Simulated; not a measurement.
Single-point calculation of C2H18N6Ni (charge +2)

C2H18N6Ni, charge +2, multiplicity 3, computed with UHF/def2-TZVP.

The geometry comes from this level: PBE-D4/def2-SVP.

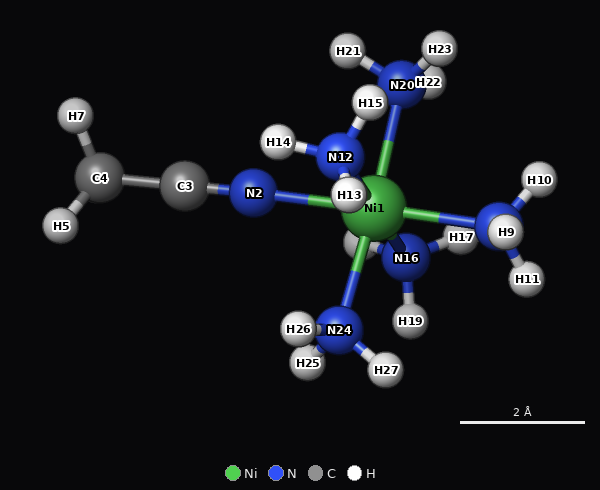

*The input geometry (ball-and-stick view, seen at a tilt; atoms are numbered from 1 in the order of the input). Sticks mark near contacts.*

## Key numbers

| quantity | value |
| --- | --- |
| outcome | converged |
| total energy | −52235.7141 eV |
| ⟨S²⟩ | 2.008 |
| SCF solution under orbital rotations | stable |
| HOMO (either spin) | −19.25 eV |
| LUMO (either spin) | −4.47 eV |
| hardware | 4 threads of Arm Neoverse V1, 23 GiB of memory available, shared host |
| wall time | 90 s (CPU time 5.8 min) |
| peak memory | 4 GiB |

## Remarks

A multiply charged ion in the gas phase: its levels are not those in solution or in a crystal.

## Input file
```yaml
crystal:
  periodic: [false, false, false]
  atoms:
    - {symbol: Ni, position_ang: [0.007501, 0.014338, -0.604368]}
    - {symbol: N, position_ang: [-0.012797, 0.005821, 1.455480]}
    - {symbol: C, position_ang: [-0.028839, -0.028504, 2.626414]}
    - {symbol: C, position_ang: [-0.048860, -0.072431, 4.073923]}
    - {symbol: H, position_ang: [0.235321, -1.083866, 4.431015]}
    - {symbol: H, position_ang: [-1.064658, 0.165785, 4.451436]}
    - {symbol: H, position_ang: [0.666869, 0.666021, 4.490462]}
    - {symbol: N, position_ang: [0.012893, -0.012387, -2.752520]}
    - {symbol: H, position_ang: [0.871763, -0.401936, -3.172684]}
    - {symbol: H, position_ang: [-0.085557, 0.916881, -3.191355]}
    - {symbol: H, position_ang: [-0.750174, -0.570052, -3.168132]}
    - {symbol: N, position_ang: [2.167016, 0.029169, -0.568112]}
    - {symbol: H, position_ang: [2.636849, -0.768881, -1.024607]}
    - {symbol: H, position_ang: [2.512321, 0.012365, 0.404580]}
    - {symbol: H, position_ang: [2.614630, 0.859717, -0.986967]}
    - {symbol: N, position_ang: [-2.151864, 0.031906, -0.606950]}
    - {symbol: H, position_ang: [-2.602145, 0.675253, -1.277310]}
    - {symbol: H, position_ang: [-2.516248, 0.316468, 0.316042]}
    - {symbol: H, position_ang: [-2.601572, -0.879090, -0.790099]}
    - {symbol: N, position_ang: [0.021996, 2.175196, -0.560996]}
    - {symbol: H, position_ang: [0.350447, 2.506529, 0.359843]}
    - {symbol: H, position_ang: [-0.899917, 2.624644, -0.677866]}
    - {symbol: H, position_ang: [0.628327, 2.657175, -1.243767]}
    - {symbol: N, position_ang: [0.008561, -2.144544, -0.530354]}
    - {symbol: H, position_ang: [-0.719778, -2.503979, 0.106627]}
    - {symbol: H, position_ang: [0.884681, -2.532134, -0.146261]}
    - {symbol: H, position_ang: [-0.136776, -2.659465, -1.413476]}
basis:
  gaussian: {orbitals: def2-TZVP, initial_orbitals: start.molden}
total_charge: 2
magnetization: {spin_polarized: true, initial_magnetization: 2}
hamiltonian: {xc: hf}
scf: {omitted_lower_state_checks: [starts]}
output: {orbitals: {seedname: orbitals}}
```

Run as:
```bash
dft run in.yaml --threads 4 --pin off --events-out ev --progress --plain --max-ram 9574MiB
```

## Output
```
Functional definition: HF
  name "HF"
  cite "Fock, Z. Phys. 61, 126 (1930) doi:10.1007/BF01340294"
  parent pbe
  exchange = exact_x
  correlation = 0
these checks for a lower state are left out or cut short: starts
2969 factors; their error is unknown
mean field evaluation 1: about -52232.6589 eV, gradient 2.9e1 eV
mean field evaluation 2: about -52235.0799 eV, gradient 2.1e0 eV
mean field evaluation 4: about -52235.7134 eV, gradient 5.4e-1 eV
mean field evaluation 8: about -52235.7141 eV, gradient 5.1e-5 eV
mean field -52235.71410433 eV, -1919.6270866954 hartree, gradient 5.1e-5 eV, S^2 2.007929; 0 other end points of the search recorded, 0 dependent functions left out
reference -52235.71410433 eV, -1919.6270866954 hartree; 50, 48 occupied and 351, 353 virtual orbitals, 2969 factors
Total energy: -52235.71410433 eV, -1919.6270866954 hartree
Checks for a lower state left out: starts
```

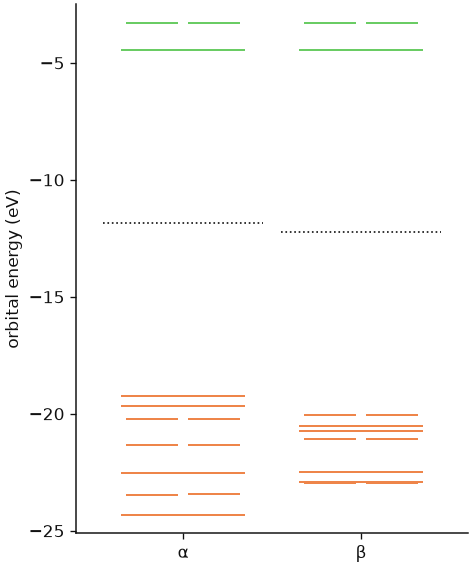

*Orbital energies near the frontier for α and β spins; the dotted line parts filled from empty levels, and levels within 0.02 eV of each other stand side by side.*

α: highest filled −19.25 eV, lowest empty −4.47 eV, 14.78 eV apart; β: highest filled −20.03 eV, lowest empty −4.46 eV, 15.57 eV apart.
